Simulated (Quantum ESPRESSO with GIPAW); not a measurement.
# Why O(1) and O(4) differ in the NMR of SiO₂

SiO₂ (space group Pmma, No. 51). The magnetic shielding tensors come from a GIPAW calculation (PBEsol, Quantum ESPRESSO), after the atoms had been relaxed in the given cell. The method adds up four parts: the currents of the core electrons, of the valence electrons as smooth waves, and two corrections for what these waves miss close to the nucleus, one diamagnetic and one paramagnetic.

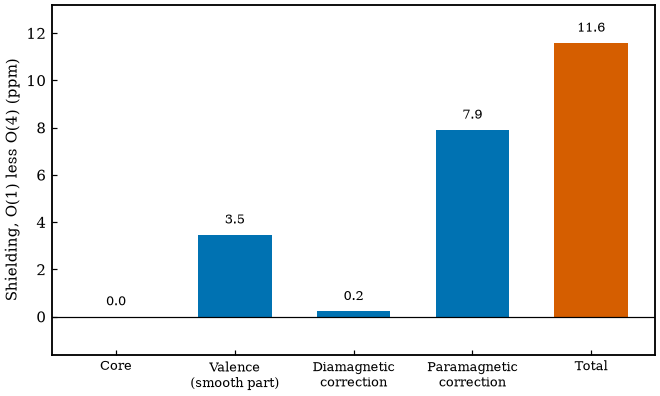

| site | neighbours | core | valence | diamagnetic corr. | paramagnetic corr. | shielding (ppm) |
| --- | --- | --- | --- | --- | --- | --- |
| O(4) | the bridge Si–O–Si (angle 151°) | 270.5 | 61.3 | 18.6 | −140.3 | 210.1 |
| O(3) | the bridge Si–O–Si (angle 155°) | 270.5 | 62.3 | 18.6 | −138.0 | 213.4 |
| O(2) | the bridge Si–O–Si (angle 154°) | 270.5 | 63.7 | 18.6 | −135.0 | 217.8 |
| O(1) | the bridge Si–O–Si (angle 180°) | 270.5 | 64.7 | 18.8 | −132.4 | 221.7 |

O(1) is shielded by 11.6 ppm more than O(4). Most of this, 7.9 ppm, comes from the paramagnetic correction. The core part is that of the free atom and so the same on both. The paramagnetic part depends on how easily the field mixes filled with empty states around the atom, which is where neighbours and bonds tell. SiO₂ normally takes another structure (P3₁21).

Wall times in the study that this comes from, which may hold more runs than are used here (PBEsol, SiO2, 18 atoms, k-mesh 3×2×2, cutoff 55 Ry), all on 4 MPI ranks of Arm Neoverse V1, shared host:

| program | run | wall time |
| --- | --- | --- |
| Quantum ESPRESSO's pw.x | SCF | 2.1 min |
| Quantum ESPRESSO's gipaw.x | NMR shieldings | 6 min |

Each time is that of one step. Some steps read the files of earlier runs, which need not all be listed here.

[This study's Quantum ESPRESSO runs used a patched development version (8.0dev).]
